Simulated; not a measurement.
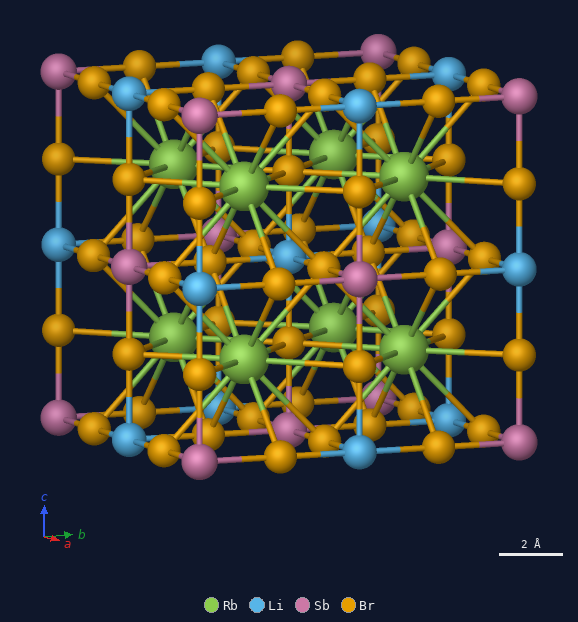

**Figure 1.** The input geometry (ball-and-stick view of the cell 4 times as large as that of the calculation, set on its symmetry axes, seen slightly off an axis).

## Geometry relaxation, with input and output: Rb2LiSbBr6 (part 1 of 2)

System: Rb2LiSbBr6 (Fm-3m, 10 atoms in the cell).
Method: DFT r2SCAN, scalar-relativistic, plane waves, PAW, no spin polarisation.

The structure derives from a Materials Project entry.

**The input**
```yaml
crystal:
  lattice:
    - [0.0, 5.569875, 5.569875]
    - [5.569875, 0.0, 5.569875]
    - [5.569875, 5.569875, 0.0]
  atoms:
    - { symbol: Rb, position: [0.75, 0.75, 0.75] }
    - { symbol: Rb, position: [0.25, 0.25, 0.25] }
    - { symbol: Li, position: [0.5, 0.5, 0.5] }
    - { symbol: Sb, position: [0.0, 0.0, 0.0] }
    - { symbol: Br, position: [0.747435, 0.252565, 0.252565] }
    - { symbol: Br, position: [0.252565, 0.252565, 0.747435] }
    - { symbol: Br, position: [0.252565, 0.747435, 0.747435] }
    - { symbol: Br, position: [0.252565, 0.747435, 0.252565] }
    - { symbol: Br, position: [0.747435, 0.252565, 0.747435] }
    - { symbol: Br, position: [0.747435, 0.747435, 0.252565] }
basis:
  ecutwfc: 500
kpoints:
  mp_grid: { grid: [4, 4, 4] }
hamiltonian:
  xc: r2scan
scf:
  occupations: { method: gaussian, width: 0.02 }
output:
  forces: true
  stress: true
  eigenvalues: true
relax:
  adjacent_minimum: "off"
  f_tol: 0.02
  max_steps: 70
  cell: { stress_tol: 0.1 }
```

Run as:
```bash
dft run input.yaml --threads 2 --pin off --max-ram 5120MiB --backend cpu --events-out ev --progress --plain --runs-dir out
```

**What the program printed**
```
Engine: dft, aarch64-unknown-linux-gnu
Pseudopotentials: kind: paw
Pseudopotential: Rb, paw, valence charge 9, recommended cutoff 500 eV (meta_gga), Rb.paw
Pseudopotential: Li, paw, valence charge 3, recommended cutoff 500 eV (meta_gga), Li.paw
Pseudopotential: Sb, paw, valence charge 15, recommended cutoff 500 eV (meta_gga), Sb.paw
Pseudopotential: Br, paw, valence charge 7, recommended cutoff 500 eV (meta_gga), Br.paw
Functional definition: r2SCAN
  parameter k0 = 0.174
  parameter k1 = 0.065
  parameter a1 = 4.9479
  exchange = r2scan_x(k0 = k0, k1 = k1, a1 = a1)
  correlation = r2scan_c
Crystal: 10 atoms, lattice volume = 345.594 Å³
Basis set: ecut = 500 eV, 8801 PW (Γ), exchange–correlation on 240×240×240 points (64 copies of the dense FFT grid, shifted against one another)
Bands: 49, of which v1, the nominal top of the filled ones, is band 39 counted from 1 (38 counted from 0)
Symmetry: 48 space group operations
Space group: Fm-3m (ITA 225), of the structure as read, at distance tolerance 7.0e-5 Å
k-points: 8 of 64
Non-local potential: Rb, projectors of the file, l = 0: 3, l = 1: 2, l = 2: 2
Non-local potential: Li, projectors of the file, l = 0: 3, l = 1: 2, l = 2: 1
Non-local potential: Sb, projectors of the file, l = 0: 2, l = 1: 2, l = 2: 2, l = 3: 2
Non-local potential: Br, projectors of the file, l = 0: 2, l = 1: 2, l = 2: 2
PAW form: soft (Blöchl's): semilocal exchange-correlation on the pseudo side does not see the compensation charge
PAW frozen core: Rb, regenerated for the run's functional (the file was generated under x = pbe(κ = 0.804, μ = 0.2195149727645171), c = pbe(β = 0.06672455060314922))
PAW frozen core: Sb, regenerated for the run's functional (the file was generated under x = pbe(κ = 0.804, μ = 0.2195149727645171), c = pbe(β = 0.06672455060314922))
PAW frozen core: Br, regenerated for the run's functional (the file was generated under x = pbe(κ = 0.804, μ = 0.2195149727645171), c = pbe(β = 0.06672455060314922))
PAW one-centre angular grid: Rb, 302 points (default); XC on 160 Gauss nodes
PAW one-centre angular grid: Li, 302 points (default); XC on 327 of its mesh's 2665 points in the sphere
PAW one-centre angular grid: Sb, 590 points (default); XC on 160 Gauss nodes
PAW one-centre angular grid: Br, 302 points (default); XC on 160 Gauss nodes
Initial density: superposition of atomic densities (neutral atoms: chi_scale 0, normalization atom), corrected by the library's trained network
Initial wavefunctions: pseudopotential atomic-orbital guess
Functional: x = r2scan, c = r2scan; τ floored in thin density (d = 2e-4 eV/Å³)
SCF iter   1: F=—  HF=-30031.629025 eV  |F-HF|=—  |Δ(HF+E_count)|=         —  Δρ=2.88e-3  dr2=5.22e-2  dr2_τ=1.79e-2  ethr=1.77e-3  ⟨swp⟩=15.0  Hψ=2353  notcnv=0  defer=3
preconditioner: auto → Resta (q_TF=auto, 2.129 Å⁻¹)  ε∞=2.7  [insulator: Δε(μ)=2.685 eV  Ē_g=11.950 eV  σ=0.020 eV  W_gap=1.00  n_scr=58 (ndim 8)  ℏωp=15.7 eV  f_vac=0.037  D(μ)=0.00/eV (n_scr^D=0)  ε∞_Penn≈2.7]
SCF iter   2: F=—  HF=-30031.670856 eV  |F-HF|=—  |Δ(HF+E_count)|=   4.18e-2  Δρ=1.30e-3  dr2=4.14e-3  dr2_τ=4.06e-4  ethr=6.69e-5  ⟨swp⟩=3.4  Hψ=772  notcnv=0  defer=43
SCF iter   3: F=—  HF=-30031.672035 eV  |F-HF|=—  |Δ(HF+E_count)|=   1.18e-3  Δρ=5.57e-4  dr2=8.69e-4  dr2_τ=5.49e-5  ethr=5.31e-6  ⟨swp⟩=2.2  Hψ=589  notcnv=0  defer=43
SCF iter   4: F=—  HF=-30031.672215 eV  |F-HF|=—  |Δ(HF+E_count)|=   1.80e-4  Δρ=7.44e-5  dr2=2.58e-5  dr2_τ=8.56e-7  ethr=1.11e-6  ⟨swp⟩=2.0  Hψ=652  notcnv=0  defer=43
SCF iter   5: F=—  HF=-30031.672471 eV  |F-HF|=—  |Δ(HF+E_count)|=   2.56e-4  Δρ=1.72e-5  dr2=9.15e-7  dr2_τ=9.72e-8  ethr=3.31e-8  ⟨swp⟩=2.0  Hψ=658  notcnv=0  defer=43
SCF iter   6: F=-30031.672471 eV  HF=-30031.672471 eV  |F-HF|=1.67e-9  |Δ(HF+E_count)|=   1.56e-7  Δρ=3.82e-6  dr2=5.98e-8  dr2_τ=2.24e-9  ethr=1.28e-10  ⟨swp⟩=15.9  Hψ=2315  notcnv=0
SCF 1 converged in 6 iterations: F = -30031.672471 eV  dr2 = 5.98e-8
  greatest PAW one-centre occupation: 0.999 electrons in one spin orbital (limit 2), on the Li atom at site 2 (counted from 0), in its partial waves of l = 0
relax step   1: F+E_penalty+E_count = -30031.67247124 eV  Δ(F+E_penalty+E_count) = +0.000e0 eV  max|allowed force component| = 7.238e-2 eV/Å  Δτ_max = 0.0000 Å  P = -0.769 GPa  Ω = 345.594 Å³  (6 SCF iters, dr2 threshold 1.00e-7 eV, accepted)
Crystal: 10 atoms, lattice volume = 337.339 Å³
Basis set: ecut = 500 eV, 8609 PW (Γ), exchange–correlation on 240×240×240 points (64 copies of the dense FFT grid, shifted against one another)
Initial density: handed on by an earlier stage of this run
Initial wavefunctions: those handed on with the density
iter 1 solved again at ethr=3.65e-6 eV; its pass at ethr=3.10e-3 eV (dr2=2.85e-3 eV) is discarded
SCF iter   1: F=—  HF=-30031.671540 eV  |F-HF|=—  |Δ(HF+E_count)|=         —  Δρ=5.78e-4  dr2=2.59e-3  dr2_τ=9.04e-3  ethr=3.65e-6  ⟨swp⟩=3.9  Hψ=2160  notcnv=0
preconditioner: auto → Resta (q_TF=auto, 2.137 Å⁻¹)  ε∞=2.8  [insulator: Δε(μ)=2.622 eV  Ē_g=12.011 eV  σ=0.020 eV  W_gap=1.00  n_scr=58 (ndim 8)  ℏωp=15.9 eV  f_vac=0.032  D(μ)=0.00/eV (n_scr^D=0)  ε∞_Penn≈2.8]
SCF iter   2: F=—  HF=-30031.697148 eV  |F-HF|=—  |Δ(HF+E_count)|=   2.56e-2  Δρ=3.21e-4  dr2=8.86e-4  dr2_τ=1.40e-5  ethr=3.32e-6  ⟨swp⟩=4.1  Hψ=855  notcnv=0
SCF iter   3: F=—  HF=-30031.697232 eV  |F-HF|=—  |Δ(HF+E_count)|=   8.38e-5  Δρ=1.74e-4  dr2=2.15e-4  dr2_τ=3.18e-6  ethr=1.14e-6  ⟨swp⟩=2.1  Hψ=516  notcnv=0
SCF iter   4: F=—  HF=-30031.697196 eV  |F-HF|=—  |Δ(HF+E_count)|=   3.57e-5  Δρ=4.68e-5  dr2=1.06e-5  dr2_τ=6.66e-7  ethr=2.76e-7  ⟨swp⟩=2.2  Hψ=601  notcnv=0
SCF iter   5: F=-30031.697203 eV  HF=-30031.697202 eV  |F-HF|=3.13e-7  |Δ(HF+E_count)|=   6.20e-6  Δρ=1.23e-5  dr2=5.89e-7  dr2_τ=7.15e-8  ethr=1.28e-9  ⟨swp⟩=8.2  Hψ=2269  notcnv=0
SCF 2 converged in 5 iterations: F = -30031.697203 eV  dr2 = 5.89e-7
relax step   2: F+E_penalty+E_count = -30031.69720271 eV  Δ(F+E_penalty+E_count) = -2.473e-2 eV  max|allowed force component| = 8.053e-2 eV/Å  Δτ_max = 0.0056 Å  P = -0.143 GPa  Ω = 337.339 Å³  energy of the carried Pulay correction = +9.154e-4 eV  (5 SCF iters, dr2 threshold 1.00e-6 eV, accepted)
Crystal: 10 atoms, lattice volume = 330.454 Å³
Basis set: ecut = 500 eV, 8393 PW (Γ), exchange–correlation on 240×240×240 points (64 copies of the dense FFT grid, shifted against one another)
iter 1 solved again at ethr=1.89e-6 eV; its pass at ethr=3.10e-3 eV (dr2=1.47e-3 eV) is discarded
SCF iter   1: F=—  HF=-30031.688145 eV  |F-HF|=—  |Δ(HF+E_count)|=         —  Δρ=6.54e-4  dr2=1.42e-3  dr2_τ=3.10e-2  ethr=1.89e-6  ⟨swp⟩=4.4  Hψ=2330  notcnv=0
preconditioner: auto → Resta (q_TF=auto, 2.145 Å⁻¹)  ε∞=2.8  [insulator: Δε(μ)=2.606 eV  Ē_g=12.027 eV  σ=0.020 eV  W_gap=1.00  n_scr=58 (ndim 8)  ℏωp=16.1 eV  f_vac=0.029  D(μ)=0.00/eV (n_scr^D=0)  ε∞_Penn≈2.8]
SCF iter   2: F=—  HF=-30031.701799 eV  |F-HF|=—  |Δ(HF+E_count)|=   1.37e-2  Δρ=3.73e-4  dr2=9.92e-4  dr2_τ=1.64e-5  ethr=1.82e-6  ⟨swp⟩=3.6  Hψ=849  notcnv=0
SCF iter   3: F=—  HF=-30031.701606 eV  |F-HF|=—  |Δ(HF+E_count)|=   1.93e-4  Δρ=1.60e-4  dr2=1.41e-4  dr2_τ=5.25e-6  ethr=1.27e-6  ⟨swp⟩=2.0  Hψ=509  notcnv=0
SCF iter   4: F=—  HF=-30031.701816 eV  |F-HF|=—  |Δ(HF+E_count)|=   2.11e-4  Δρ=6.39e-5  dr2=2.28e-5  dr2_τ=1.35e-6  ethr=1.81e-7  ⟨swp⟩=2.0  Hψ=589  notcnv=0
SCF iter   5: F=—  HF=-30031.701826 eV  |F-HF|=—  |Δ(HF+E_count)|=   9.87e-6  Δρ=1.92e-5  dr2=3.94e-6  dr2_τ=1.18e-7  ethr=2.92e-8  ⟨swp⟩=3.0  Hψ=659  notcnv=0
SCF iter   6: F=-30031.701826 eV  HF=-30031.701826 eV  |F-HF|=1.11e-7  |Δ(HF+E_count)|=   3.96e-7  Δρ=7.01e-6  dr2=3.56e-7  dr2_τ=1.32e-8  ethr=5.20e-10  ⟨swp⟩=7.4  Hψ=2025  notcnv=0
SCF 3 converged in 6 iterations: F = -30031.701826 eV  dr2 = 3.56e-7
relax step   3: F+E_penalty+E_count = -30031.70182621 eV  Δ(F+E_penalty+E_count) = -4.623e-3 eV  max|allowed force component| = 5.644e-2 eV/Å  Δτ_max = 0.0251 Å  P = +0.065 GPa  Ω = 330.454 Å³  energy of the carried Pulay correction = +1.696e-3 eV  (6 SCF iters, dr2 threshold 4.05e-7 eV, accepted)
Crystal: 10 atoms, lattice volume = 332.746 Å³
iter 1 solved again at ethr=2.76e-7 eV; its pass at ethr=3.10e-3 eV (dr2=2.15e-4 eV) is discarded
SCF iter   1: F=—  HF=-30031.699287 eV  |F-HF|=—  |Δ(HF+E_count)|=         —  Δρ=2.39e-4  dr2=1.87e-4  dr2_τ=4.30e-3  ethr=2.76e-7  ⟨swp⟩=3.2  Hψ=2192  notcnv=0
preconditioner: auto → Resta (q_TF=auto, 2.142 Å⁻¹)  ε∞=2.8  [insulator: Δε(μ)=2.633 eV  Ē_g=11.995 eV  σ=0.020 eV  W_gap=1.00  n_scr=58 (ndim 8)  ℏωp=16.0 eV  f_vac=0.032  D(μ)=0.00/eV (n_scr^D=0)  ε∞_Penn≈2.8]
SCF iter   2: F=—  HF=-30031.703623 eV  |F-HF|=—  |Δ(HF+E_count)|=   4.34e-3  Δρ=1.33e-4  dr2=1.11e-4  dr2_τ=2.11e-6  ethr=2.40e-7  ⟨swp⟩=2.0  Hψ=784  notcnv=0
SCF iter   3: F=—  HF=-30031.703601 eV  |F-HF|=—  |Δ(HF+E_count)|=   2.22e-5  Δρ=7.04e-5  dr2=7.21e-5  dr2_τ=7.84e-7  ethr=1.43e-7  ⟨swp⟩=2.0  Hψ=592  notcnv=0
SCF iter   4: F=—  HF=-30031.703598 eV  |F-HF|=—  |Δ(HF+E_count)|=   2.76e-6  Δρ=3.07e-5  dr2=8.48e-6  dr2_τ=2.05e-7  ethr=9.24e-8  ⟨swp⟩=2.0  Hψ=498  notcnv=0
SCF iter   5: F=—  HF=-30031.703601 eV  |F-HF|=—  |Δ(HF+E_count)|=   2.55e-6  Δρ=6.94e-6  dr2=5.47e-7  dr2_τ=3.24e-8  ethr=1.09e-8  ⟨swp⟩=2.5  Hψ=600  notcnv=0
SCF iter   6: F=-30031.703601 eV  HF=-30031.703601 eV  |F-HF|=1.63e-8  |Δ(HF+E_count)|=   1.78e-7  Δρ=2.35e-6  dr2=4.83e-8  dr2_τ=8.94e-10  ethr=2.55e-10  ⟨swp⟩=8.9  Hψ=1784  notcnv=0
SCF 4 converged in 6 iterations: F = -30031.703601 eV  dr2 = 4.83e-8
relax step   4: F+E_penalty+E_count = -30031.70360070 eV  Δ(F+E_penalty+E_count) = -1.774e-3 eV  max|allowed force component| = 2.916e-4 eV/Å  Δτ_max = 0.0095 Å  P = +0.002 GPa  Ω = 332.746 Å³  energy of the carried Pulay correction = +1.434e-3 eV  (6 SCF iters, dr2 threshold 1.99e-7 eV, accepted)
Initial wavefunctions: pseudopotential atomic-orbital guess (no wavefunctions were taken with the density)
iter 1 solved again at ethr=7.95e-7 eV; its pass at ethr=3.10e-3 eV (dr2=6.20e-4 eV) is discarded
SCF iter   1: F=—  HF=-30031.701944 eV  |F-HF|=—  |Δ(HF+E_count)|=         —  Δρ=3.13e-5  dr2=3.69e-7  dr2_τ=2.27e-6  ethr=7.95e-7  ⟨swp⟩=4.6  Hψ=3550  notcnv=0
eigensolver tolerance schedule: the retry pair's looser diagonalisation over-reported the residual by 1679.69 of it (diagonalisation noise at 0.76 of the residual, at the tolerance the schedule requests for it); recorded, not acted on — ethr = c·dr2/N_el stays at c = 1.0e-1
preconditioner: auto → Resta (q_TF=auto, 2.142 Å⁻¹)  ε∞=2.8  [insulator: Δε(μ)=2.630 eV  Ē_g=12.003 eV  σ=0.020 eV  W_gap=1.00  n_scr=58 (ndim 8)  ℏωp=16.0 eV  f_vac=0.032  D(μ)=0.00/eV (n_scr^D=0)  ε∞_Penn≈2.8]
SCF iter   2: F=—  HF=-30031.702188 eV  |F-HF|=—  |Δ(HF+E_count)|=   2.44e-4  Δρ=1.63e-5  dr2=8.61e-8  dr2_τ=2.63e-7  ethr=4.73e-10  ⟨swp⟩=3.0  Hψ=1002  notcnv=0
SCF iter   3: F=—  HF=-30031.702189 eV  |F-HF|=—  |Δ(HF+E_count)|=   6.79e-7  Δρ=4.09e-6  dr2=1.13e-8  dr2_τ=1.49e-8  ethr=1.10e-10  ⟨swp⟩=2.0  Hψ=696  notcnv=0
SCF iter   4: F=—  HF=-30031.702189 eV  |F-HF|=—  |Δ(HF+E_count)|=   4.82e-8  Δρ=6.74e-7  dr2=1.16e-9  dr2_τ=9.76e-11  ethr=1.45e-11  ⟨swp⟩=2.0  Hψ=656  notcnv=0
SCF iter   5: F=-30031.702189 eV  HF=-30031.702189 eV  |F-HF|=8.00e-11  |Δ(HF+E_count)|=  1.46e-11  Δρ=1.21e-7  dr2=1.23e-10  dr2_τ=3.66e-12  ethr=1.00e-12  ⟨swp⟩=8.0  Hψ=1801  notcnv=0
SCF 5 converged in 5 iterations: F = -30031.702189 eV  dr2 = 1.23e-10
relax step   5: F+E_penalty+E_count = -30031.70218896 eV  Δ(F+E_penalty+E_count) = +1.412e-3 eV  max|allowed force component| = 2.793e-4 eV/Å  Δτ_max = 0.0000 Å  P = +0.000 GPa  Ω = 332.746 Å³  stress off target by 4.54e-4 GPa  SCF on the basis re-selected at this cell (its energy is not comparable with the rows above)  (5 SCF iters)
```

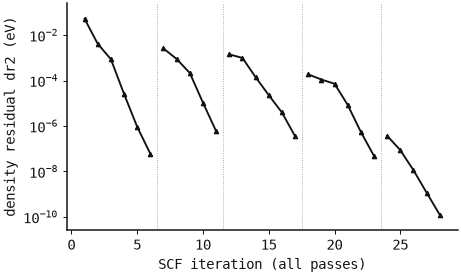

**Figure 2.** Convergence of the self-consistent field: density residual dr2 against the SCF iteration. The dotted lines part the SCF passes of the relaxation: geometry steps, rejected trials and re-solves on a re-selected basis. The 5 passes take 5 to 6 iterations each, 28 in all.

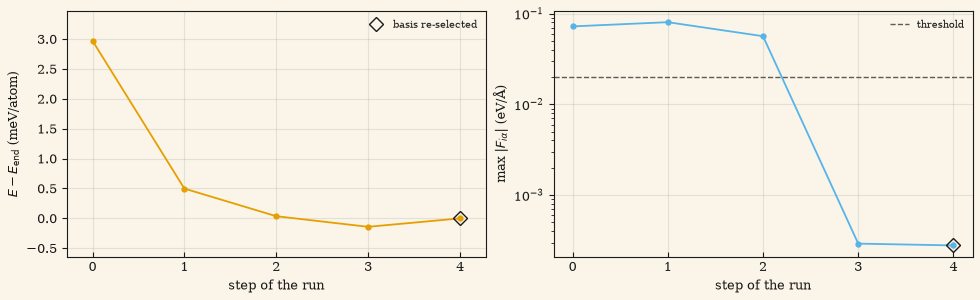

**Figure 3.** Progress of the relaxation, step by step (the first geometry is step 0 here and step 1 in the log).

The r2SCAN cell relaxation behind this (10 atoms in its input) needed 45 s of wall time on 2 threads of Arm Neoverse V2, with a peak memory of 1.6 GiB. The host was shared, so the time is rough. The program was a development build.
